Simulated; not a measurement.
# Sc6FeTe2: geometry relaxation (part 1 of 2)

System: Sc6FeTe2 (P-62m, 9 atoms in the cell).
Method: DFT PBEsol, scalar-relativistic, plane waves, PAW, no spin polarisation.

The structure derives from a Materials Project entry. It belongs to a series of runs on one base structure; here: volume × 1.10, shape and atoms relaxed. Figures and captions count atoms from 1; the log counts them from 0 in places.

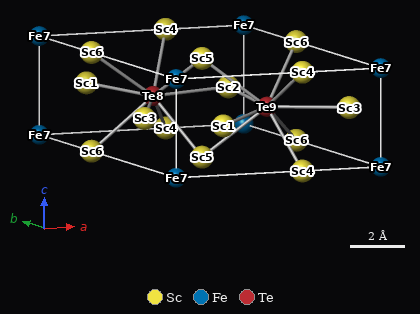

The structure as given in the input (ball-and-stick view of the cell of the calculation, seen at an oblique angle; atoms are numbered from 1 in the order of the input). An atom can appear more than once, as a periodic image.

The input:
```yaml
crystal:
  lattice:
    - [7.8514747156, 0.0, 0.0]
    - [-3.9257373578, 6.7995765609, 0.0]
    - [0.0, 0.0, 3.8657436878]
  atoms:
    - { symbol: Sc, position: [0.230762186, 0.0, 0.5] }
    - { symbol: Sc, position: [0.769237814, 0.769237814, 0.5] }
    - { symbol: Sc, position: [0.0, 0.230762186, 0.5] }
    - { symbol: Sc, position: [0.617478777, 0.0, 0.0] }
    - { symbol: Sc, position: [0.382521223, 0.382521223, 0.0] }
    - { symbol: Sc, position: [0.0, 0.617478777, 0.0] }
    - { symbol: Fe, position: [0.0, 0.0, 0.0] }
    - { symbol: Te, position: [0.3333333333, 0.6666666667, 0.5] }
    - { symbol: Te, position: [0.6666666667, 0.3333333333, 0.5] }
basis:
  ecutwfc: 420
kpoints:
  mp_grid: { grid: [6, 6, 10] }
hamiltonian:
  xc: pbesol
scf:
  occupations: { method: gaussian, width: 0.1 }
output:
  forces: true
  stress: true
  eigenvalues: true
  write_density: true
  write_potential: true
  elf: true
  volumetric_format: npy
relax:
  adjacent_minimum: "off"
  f_tol: 0.01
  max_steps: 30
  cell: { stress_tol: 0.1, fix: [volume] }
```

Launch command:
```bash
dft run input.yaml --threads 2 --pin off --max-ram 5120MiB --backend cpu --events-out ev --progress --plain --runs-dir out
```

Output:
```
Engine: dft, x86_64-unknown-linux-gnu
Pseudopotentials: kind: paw
Pseudopotential: Sc, paw, valence charge 11, recommended cutoff 420 eV (normal), Sc.paw
Pseudopotential: Fe, paw, valence charge 16, recommended cutoff 420 eV (normal), Fe.paw
Pseudopotential: Te, paw, valence charge 16, recommended cutoff 420 eV (normal), Te.paw
Functional definition: PBEsol
  exchange = pbesol_x
  correlation = pbesol_c
Crystal: 9 atoms, lattice volume = 206.379 Å³
Basis set: ecut = 420 eV, 4039 PW (Γ), exchange–correlation on 108×108×54 points (8 copies of the dense FFT grid, shifted against one another)
Bands: 69, of which v1, the nominal top of the filled ones, is band 57 counted from 1 (56 counted from 0)
Symmetry: 12 space group operations
Space group: P-62m (ITA 189), of the structure as read, at distance tolerance 5.9e-5 Å
k-points: 42 of 360 (time reversal used)
Non-local potential: Sc, projectors of the file, l = 0: 3, l = 1: 2, l = 2: 3, l = 3: 1
Non-local potential: Fe, projectors of the file, l = 0: 3, l = 1: 2, l = 2: 3, l = 3: 1
Non-local potential: Te, projectors of the file, l = 0: 2, l = 1: 2, l = 2: 2, l = 3: 2
PAW form: soft (Blöchl's): semilocal exchange-correlation on the pseudo side does not see the compensation charge
PAW frozen core: Sc, regenerated for the run's functional, and the local potential with it (the file was generated under x = pbe(κ = 0.804, μ = 0.2195149727645171), c = pbe(β = 0.06672455060314922))
PAW frozen core: Fe, regenerated for the run's functional, and the local potential with it (the file was generated under x = pbe(κ = 0.804, μ = 0.2195149727645171), c = pbe(β = 0.06672455060314922))
PAW frozen core: Te, regenerated for the run's functional, and the local potential with it (the file was generated under x = pbe(κ = 0.804, μ = 0.2195149727645171), c = pbe(β = 0.06672455060314922))
PAW one-centre angular grid: Sc, 590 points (default); XC on 64 Gauss nodes
PAW one-centre angular grid: Fe, 590 points (default); XC on 64 Gauss nodes
PAW one-centre angular grid: Te, 590 points (default); XC on 64 Gauss nodes
Initial density: superposition of atomic densities (neutral atoms: chi_scale 0, normalization atom), corrected by the library's trained network
Initial wavefunctions: pseudopotential atomic-orbital guess
Functional: x = pbesol(κ = 0.804, μ = 0.12345679012345678), c = pbesol(β = 0.046)
SCF iter   1: F=—  HF=-30925.818844 eV  |F-HF|=—  |Δ(HF+E_count)|=         —  Δρ=5.15e-3  dr2=8.02e-2  ethr=1.77e-3  ⟨swp⟩=7.5  Hψ=11109  notcnv=0
preconditioner: auto → Kerker (q_TF=auto, 2.471 Å⁻¹)  [metal: Δε(μ)=0.008 eV  Ē_g=4.473 eV  σ=0.100 eV  W_gap=0.04  n_scr=68 (ndim 8)  ℏωp=15.9 eV  f_vac=0.000  D(μ)=10.68/eV (n_scr^D=98)]
SCF iter   2: F=—  HF=-30925.815407 eV  |F-HF|=—  |Δ(HF+E_count)|=   3.44e-3  Δρ=2.28e-3  dr2=1.27e-2  ethr=7.03e-5  ⟨swp⟩=2.0  Hψ=3901  notcnv=0  defer=50
SCF iter   3: F=—  HF=-30925.813677 eV  |F-HF|=—  |Δ(HF+E_count)|=   1.73e-3  Δρ=1.02e-3  dr2=2.07e-3  ethr=1.12e-5  ⟨swp⟩=3.0  Hψ=5508  notcnv=0  defer=50
SCF iter   4: F=—  HF=-30925.813617 eV  |F-HF|=—  |Δ(HF+E_count)|=   6.00e-5  Δρ=2.81e-4  dr2=1.63e-4  ethr=1.81e-6  ⟨swp⟩=1.8  Hψ=2893  notcnv=0  defer=50
SCF iter   5: F=—  HF=-30925.813609 eV  |F-HF|=—  |Δ(HF+E_count)|=   7.70e-6  Δρ=5.73e-5  dr2=9.74e-6  ethr=1.43e-7  ⟨swp⟩=2.0  Hψ=3412  notcnv=0  defer=50
SCF iter   6: F=—  HF=-30925.813869 eV  |F-HF|=—  |Δ(HF+E_count)|=   2.60e-4  Δρ=3.69e-5  dr2=3.59e-6  ethr=8.54e-9  ⟨swp⟩=2.0  Hψ=3424  notcnv=0  defer=68
SCF iter   7: F=—  HF=-30925.813869 eV  |F-HF|=—  |Δ(HF+E_count)|=   1.20e-7  Δρ=1.12e-5  dr2=3.44e-7  ethr=3.15e-9  ⟨swp⟩=1.2  Hψ=2756  notcnv=0  defer=68
SCF iter   8: F=-30925.813869 eV  HF=-30925.813869 eV  |F-HF|=7.59e-9  |Δ(HF+E_count)|=   2.41e-8  Δρ=1.71e-6  dr2=9.27e-9  ethr=8.77e-11  ⟨swp⟩=16.4  Hψ=18375  notcnv=0
SCF 1 converged in 8 iterations: F = -30925.813869 eV  dr2 = 9.27e-9
  greatest PAW one-centre occupation: 1.000 electrons in one spin orbital (limit 2), on the Fe atom at site 6 (counted from 0), in its partial waves of l = 0
relax step   1: F+E_penalty+E_count = -30925.81386925 eV  Δ(F+E_penalty+E_count) = +0.000e0 eV  max|allowed force component| = 1.424e-1 eV/Å  Δτ_max = 0.0000 Å  P = -6.244 GPa  Ω = 206.379 Å³  fix = [volume]  reactions: volume -6.244 GPa  (8 SCF iters, dr2 threshold 1.00e-7 eV, accepted)
Basis set: ecut = 420 eV, 4051 PW (Γ), exchange–correlation on 108×108×54 points (8 copies of the dense FFT grid, shifted against one another)
Initial density: handed on by an earlier stage of this run
Initial wavefunctions: those handed on with the density
iter 1 solved again at ethr=4.24e-4 eV; its pass at ethr=3.10e-3 eV (dr2=4.84e-1 eV) is discarded
SCF iter   1: F=—  HF=-30925.844011 eV  |F-HF|=—  |Δ(HF+E_count)|=         —  Δρ=9.36e-3  dr2=4.81e-1  ethr=4.24e-4  ⟨swp⟩=1.0  Hψ=11450  notcnv=0
preconditioner: auto → Kerker (q_TF=auto, 2.471 Å⁻¹)  [metal: Δε(μ)=0.010 eV  Ē_g=4.466 eV  σ=0.100 eV  W_gap=0.06  n_scr=68 (ndim 8)  ℏωp=15.9 eV  f_vac=0.000  D(μ)=10.93/eV (n_scr^D=98)]
SCF iter   2: F=—  HF=-30925.825985 eV  |F-HF|=—  |Δ(HF+E_count)|=   1.80e-2  Δρ=4.46e-3  dr2=1.36e-1  ethr=4.22e-4  ⟨swp⟩=1.0  Hψ=2898  notcnv=0
SCF iter   3: F=—  HF=-30925.817320 eV  |F-HF|=—  |Δ(HF+E_count)|=   8.66e-3  Δρ=6.72e-4  dr2=3.48e-3  ethr=1.19e-4  ⟨swp⟩=1.1  Hψ=2903  notcnv=0
SCF iter   4: F=—  HF=-30925.817082 eV  |F-HF|=—  |Δ(HF+E_count)|=   2.38e-4  Δρ=3.31e-4  dr2=2.70e-4  ethr=3.05e-6  ⟨swp⟩=2.0  Hψ=3410  notcnv=0
SCF iter   5: F=—  HF=-30925.817297 eV  |F-HF|=—  |Δ(HF+E_count)|=   2.15e-4  Δρ=1.04e-4  dr2=3.40e-5  ethr=2.37e-7  ⟨swp⟩=2.0  Hψ=3429  notcnv=0
SCF iter   6: F=—  HF=-30925.817292 eV  |F-HF|=—  |Δ(HF+E_count)|=   4.78e-6  Δρ=4.71e-5  dr2=7.77e-6  ethr=2.98e-8  ⟨swp⟩=2.0  Hψ=3360  notcnv=0
SCF iter   7: F=—  HF=-30925.817292 eV  |F-HF|=—  |Δ(HF+E_count)|=   6.81e-7  Δρ=2.98e-5  dr2=2.13e-6  ethr=6.82e-9  ⟨swp⟩=2.0  Hψ=3539  notcnv=0
SCF iter   8: F=-30925.817292 eV  HF=-30925.817292 eV  |F-HF|=8.66e-8  |Δ(HF+E_count)|=   1.03e-7  Δρ=5.09e-6  dr2=1.14e-7  ethr=7.89e-10  ⟨swp⟩=12.6  Hψ=20564  notcnv=0
SCF 2 converged in 8 iterations: F = -30925.817292 eV  dr2 = 1.14e-7
relax step   2: F+E_penalty+E_count = -30925.81729157 eV  Δ(F+E_penalty+E_count) = -3.422e-3 eV  max|allowed force component| = 1.282e-1 eV/Å  Δτ_max = 0.0284 Å  P = -5.859 GPa  Ω = 206.379 Å³  fix = [volume]  reactions: volume -5.859 GPa  (8 SCF iters, dr2 threshold 9.00e-7 eV, accepted)
Basis set: ecut = 420 eV, 4027 PW (Γ), exchange–correlation on 108×108×54 points (8 copies of the dense FFT grid, shifted against one another)
iter 1 solved again at ethr=5.95e-5 eV; its pass at ethr=3.10e-3 eV (dr2=6.78e-2 eV) is discarded
SCF iter   1: F=—  HF=-30925.823146 eV  |F-HF|=—  |Δ(HF+E_count)|=         —  Δρ=3.67e-3  dr2=6.78e-2  ethr=5.95e-5  ⟨swp⟩=1.0  Hψ=10862  notcnv=0
preconditioner: auto → Kerker (q_TF=auto, 2.471 Å⁻¹)  [metal: Δε(μ)=0.005 eV  Ē_g=4.441 eV  σ=0.100 eV  W_gap=0.03  n_scr=68 (ndim 8)  ℏωp=15.9 eV  f_vac=0.000  D(μ)=10.56/eV (n_scr^D=98)]
SCF iter   2: F=—  HF=-30925.820830 eV  |F-HF|=—  |Δ(HF+E_count)|=   2.32e-3  Δρ=1.80e-3  dr2=1.94e-2  ethr=5.95e-5  ⟨swp⟩=1.0  Hψ=2898  notcnv=0
SCF iter   3: F=—  HF=-30925.819697 eV  |F-HF|=—  |Δ(HF+E_count)|=   1.13e-3  Δρ=2.88e-4  dr2=5.21e-4  ethr=1.70e-5  ⟨swp⟩=1.1  Hψ=2901  notcnv=0
SCF iter   4: F=—  HF=-30925.819935 eV  |F-HF|=—  |Δ(HF+E_count)|=   2.38e-4  Δρ=1.13e-4  dr2=3.05e-5  ethr=4.57e-7  ⟨swp⟩=2.0  Hψ=3369  notcnv=0
SCF iter   5: F=—  HF=-30925.819931 eV  |F-HF|=—  |Δ(HF+E_count)|=   4.50e-6  Δρ=2.95e-5  dr2=3.05e-6  ethr=2.68e-8  ⟨swp⟩=2.0  Hψ=3431  notcnv=0
SCF iter   6: F=—  HF=-30925.819930 eV  |F-HF|=—  |Δ(HF+E_count)|=   5.84e-7  Δρ=1.87e-5  dr2=1.11e-6  ethr=7.89e-10  ⟨swp⟩=13.5  Hψ=21437  notcnv=0
SCF iter   7: F=-30925.819930 eV  HF=-30925.819930 eV  |F-HF|=2.25e-7  |Δ(HF+E_count)|=   7.62e-8  Δρ=1.02e-5  dr2=2.49e-7  ethr=7.89e-10  ⟨swp⟩=9.3  Hψ=16851  notcnv=0
SCF 3 converged in 7 iterations: F = -30925.819930 eV  dr2 = 2.49e-7
relax step   3: F+E_penalty+E_count = -30925.81992971 eV  Δ(F+E_penalty+E_count) = -2.638e-3 eV  max|allowed force component| = 9.842e-3 eV/Å  Δτ_max = 0.0129 Å  P = -5.993 GPa  Ω = 206.379 Å³  energy of the carried Pulay correction = +9.070e-18 eV  fix = [volume]  reactions: volume -5.993 GPa  (7 SCF iters, dr2 threshold 9.00e-7 eV, accepted)
Initial wavefunctions: pseudopotential atomic-orbital guess (no wavefunctions were taken with the density)
iter 1 solved again at ethr=4.65e-6 eV; its pass at ethr=3.10e-3 eV (dr2=5.31e-3 eV) is discarded
SCF iter   1: F=—  HF=-30925.819653 eV  |F-HF|=—  |Δ(HF+E_count)|=         —  Δρ=9.35e-6  dr2=1.99e-7  ethr=4.65e-6  ⟨swp⟩=3.0  Hψ=16719  notcnv=0
eigensolver tolerance schedule: the retry pair's looser diagonalisation over-reported the residual by 26643.02 of it (diagonalisation noise at an unbounded share of the residual, at the tolerance the schedule requests for it); recorded, not acted on — ethr = c·dr2/N_el stays at c = 1.0e-1
preconditioner: auto → Kerker (q_TF=auto, 2.471 Å⁻¹)  [metal: Δε(μ)=0.004 eV  Ē_g=4.449 eV  σ=0.100 eV  W_gap=0.02  n_scr=68 (ndim 8)  ℏωp=15.9 eV  f_vac=0.000  D(μ)=10.63/eV (n_scr^D=98)]
SCF iter   2: F=—  HF=-30925.819932 eV  |F-HF|=—  |Δ(HF+E_count)|=   2.79e-4  Δρ=4.48e-6  dr2=5.44e-8  ethr=1.75e-10  ⟨swp⟩=4.0  Hψ=7649  notcnv=0
SCF iter   3: F=—  HF=-30925.819932 eV  |F-HF|=—  |Δ(HF+E_count)|=   4.01e-9  Δρ=1.47e-6  dr2=8.44e-9  ethr=4.77e-11  ⟨swp⟩=1.0  Hψ=2898  notcnv=0
SCF iter   4: F=—  HF=-30925.819932 eV  |F-HF|=—  |Δ(HF+E_count)|=   1.26e-9  Δρ=5.24e-7  dr2=1.07e-9  ethr=7.40e-12  ⟨swp⟩=2.0  Hψ=3369  notcnv=0
iter 5 did not close the SCF: its close was put off for the readings that it lacked (scf_convergence_deferred on its scf_iter line)
SCF iter   5: F=-30925.819932 eV  HF=-30925.819932 eV  |F-HF|=1.06e-10  |Δ(HF+E_count)|=  1.49e-10  Δρ=1.97e-7  dr2=1.54e-10  ethr=1.00e-12  ⟨swp⟩=2.0  Hψ=3499  notcnv=0
SCF iter   6: F=-30925.819932 eV  HF=-30925.819932 eV  |F-HF|=1.82e-11  |Δ(HF+E_count)|=  1.46e-11  Δρ=1.07e-7  dr2=1.91e-11  ethr=1.00e-12  ⟨swp⟩=7.0  Hψ=13857  notcnv=0
SCF 4 converged in 6 iterations: F = -30925.819932 eV  dr2 = 1.91e-11
relax step   4: F+E_penalty+E_count = -30925.81993244 eV  Δ(F+E_penalty+E_count) = -2.729e-6 eV  max|allowed force component| = 1.003e-2 eV/Å  Δτ_max = 0.0000 Å  P = -5.993 GPa  Ω = 206.379 Å³  fix = [volume]  reactions: volume -5.993 GPa  stress off target by 7.15e-2 GPa on what of the cell is left free  SCF on the basis re-selected at this cell (its energy is not comparable with the rows above)  (6 SCF iters)
basis re-selected at this cell: Δ(F+E_penalty+E_count) = -2.729e-6 eV, ΔP = +0.000 GPa vs the last step (what re-selecting the basis moved, of the pressure what is left beyond the Pulay correction that the steps carried, after the strain that the cell walked since its last selection, with what the two solves' SCF thresholds leave and, on support functions, any second-order correction that the steps lacked; it is no measure of the basis error at this ecutwfc). This SCF's stress stands 7.15e-2 GPa from its target on what of the cell is left free (relax.cell.stress_tol is 1.00e-1 GPa) and its largest allowed force component is 1.00e-2 eV/Å (relax.f_tol is 1.00e-2 eV/Å): not within both, so this SCF does not close the relaxation
iter 1 solved again at ethr=5.12e-8 eV; its pass at ethr=3.10e-3 eV (dr2=5.84e-5 eV) is discarded
SCF iter   1: F=—  HF=-30925.819741 eV  |F-HF|=—  |Δ(HF+E_count)|=         —  Δρ=1.50e-4  dr2=5.79e-5  ethr=5.12e-8  ⟨swp⟩=2.0  Hψ=11440  notcnv=0
preconditioner: auto → Kerker (q_TF=auto, 2.471 Å⁻¹)  [metal: Δε(μ)=0.005 eV  Ē_g=4.449 eV  σ=0.100 eV  W_gap=0.03  n_scr=68 (ndim 8)  ℏωp=15.9 eV  f_vac=0.000  D(μ)=10.58/eV (n_scr^D=98)]
SCF iter   2: F=—  HF=-30925.819758 eV  |F-HF|=—  |Δ(HF+E_count)|=   1.62e-5  Δρ=6.81e-5  dr2=1.33e-5  ethr=5.08e-8  ⟨swp⟩=1.0  Hψ=2898  notcnv=0
SCF iter   3: F=—  HF=-30925.819756 eV  |F-HF|=—  |Δ(HF+E_count)|=   1.60e-6  Δρ=9.62e-6  dr2=4.46e-7  ethr=1.17e-8  ⟨swp⟩=2.0  Hψ=3298  notcnv=0
SCF iter   4: F=—  HF=-30925.819986 eV  |F-HF|=—  |Δ(HF+E_count)|=   2.30e-4  Δρ=6.99e-6  dr2=1.19e-7  ethr=3.92e-10  ⟨swp⟩=2.0  Hψ=3608  notcnv=0
iter 5 did not close the SCF: its close was put off for the readings that it lacked (scf_convergence_deferred on its scf_iter line)
SCF iter   5: F=-30925.819986 eV  HF=-30925.819986 eV  |F-HF|=3.97e-9  |Δ(HF+E_count)|=   7.20e-9  Δρ=1.15e-6  dr2=5.12e-9  ethr=1.04e-10  ⟨swp⟩=2.0  Hψ=3148  notcnv=0
SCF iter   6: F=-30925.819986 eV  HF=-30925.819986 eV  |F-HF|=8.22e-10  |Δ(HF+E_count)|=  6.08e-10  Δρ=6.79e-7  dr2=1.11e-9  ethr=4.49e-12  ⟨swp⟩=6.0  Hψ=15006  notcnv=0
SCF 5 converged in 6 iterations: F = -30925.819986 eV  dr2 = 1.11e-9
relax step   5: F+E_penalty+E_count = -30925.81998646 eV  Δ(F+E_penalty+E_count) = -5.402e-5 eV  max|allowed force component| = 2.908e-3 eV/Å  Δτ_max = 0.0020 Å  P = -5.993 GPa  Ω = 206.379 Å³  fix = [volume]  reactions: volume -5.993 GPa  (6 SCF iters, dr2 threshold 6.29e-9 eV, accepted)
iter 1 solved again at ethr=4.57e-6 eV; its pass at ethr=3.10e-3 eV (dr2=5.21e-3 eV) is discarded
SCF iter   1: F=—  HF=-30925.819727 eV  |F-HF|=—  |Δ(HF+E_count)|=         —  Δρ=3.92e-6  dr2=1.82e-8  ethr=4.57e-6  ⟨swp⟩=3.0  Hψ=16731  notcnv=0
eigensolver tolerance schedule: the retry pair's looser diagonalisation over-reported the residual by 285783.00 of it (diagonalisation noise at an unbounded share of the residual, at the tolerance the schedule requests for it); recorded, not acted on — ethr = c·dr2/N_el stays at c = 1.0e-1
SCF iter   2: F=—  HF=-30925.819986 eV  |F-HF|=—  |Δ(HF+E_count)|=   2.59e-4  Δρ=1.60e-6  dr2=2.19e-9  ethr=1.60e-11  ⟨swp⟩=4.9  Hψ=8805  notcnv=0
SCF iter   3: F=—  HF=-30925.819986 eV  |F-HF|=—  |Δ(HF+E_count)|=  3.20e-10  Δρ=1.11e-6  dr2=1.21e-9  ethr=1.92e-12  ⟨swp⟩=1.2  Hψ=3175  notcnv=0
iter 4 did not close the SCF: its close was put off for the readings that it lacked (scf_convergence_deferred on its scf_iter line)
SCF iter   4: F=-30925.819986 eV  HF=-30925.819986 eV  |F-HF|=1.71e-10  |Δ(HF+E_count)|=  1.78e-10  Δρ=4.86e-7  dr2=3.12e-10  ethr=1.06e-12  ⟨swp⟩=2.1  Hψ=4255  notcnv=0
iter 5 did not close the SCF: its close was put off for the readings that it lacked (scf_convergence_deferred on its scf_iter line)
SCF iter   5: F=-30925.819986 eV  HF=-30925.819986 eV  |F-HF|=1.82e-11  |Δ(HF+E_count)|=  7.28e-12  Δρ=2.02e-7  dr2=4.35e-11  ethr=1.00e-12  ⟨swp⟩=1.0  Hψ=2898  notcnv=0
SCF iter   6: F=-30925.819986 eV  HF=-30925.819986 eV  |F-HF|=3.64e-12  |Δ(HF+E_count)|=  1.09e-11  Δρ=2.69e-8  dr2=2.25e-12  ethr=1.00e-12  ⟨swp⟩=6.5  Hψ=12776  notcnv=0
SCF 6 converged in 6 iterations: F = -30925.819986 eV  dr2 = 2.25e-12
relax step   6: F+E_penalty+E_count = -30925.81998646 eV  Δ(F+E_penalty+E_count) = -6.512e-10 eV  max|allowed force component| = 2.905e-3 eV/Å  Δτ_max = 0.0000 Å  P = -5.993 GPa  Ω = 206.379 Å³  fix = [volume]  reactions: volume -5.993 GPa  stress off target by 7.51e-2 GPa on what of the cell is left free  SCF on the basis re-selected at this cell (its energy is not comparable with the rows above)  (6 SCF iters)
```

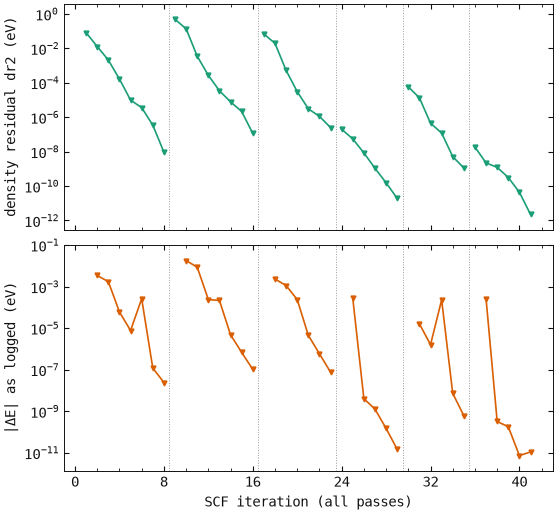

Convergence of the self-consistent field: density residual dr2 and size of the energy change against the SCF iteration. The dotted lines part the SCF passes of the relaxation: geometry steps, rejected trials and re-solves on a re-selected basis. The 6 passes take 6 to 8 iterations each, 41 in all.

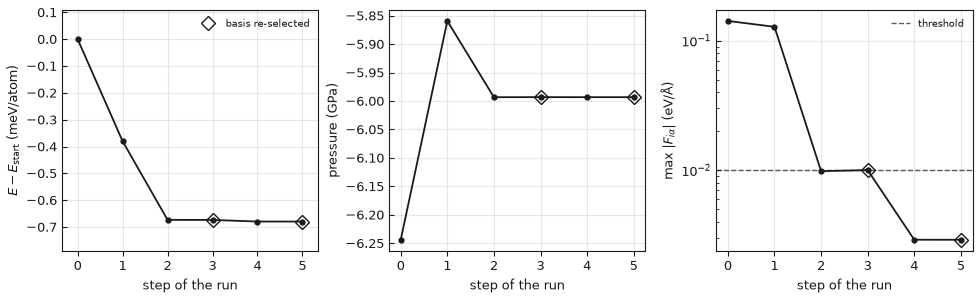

Progress of the relaxation, step by step (the first geometry is step 0 here and step 1 in the log).

Time and hardware: the PBEsol fixed-volume relaxation behind this (9 atoms in its input) took 65 s of wall time on 2 threads of AMD EPYC 9R45 (Zen 5), with a peak memory of 0.88 GiB. The host was shared, so the time is rough. The program was a development build.
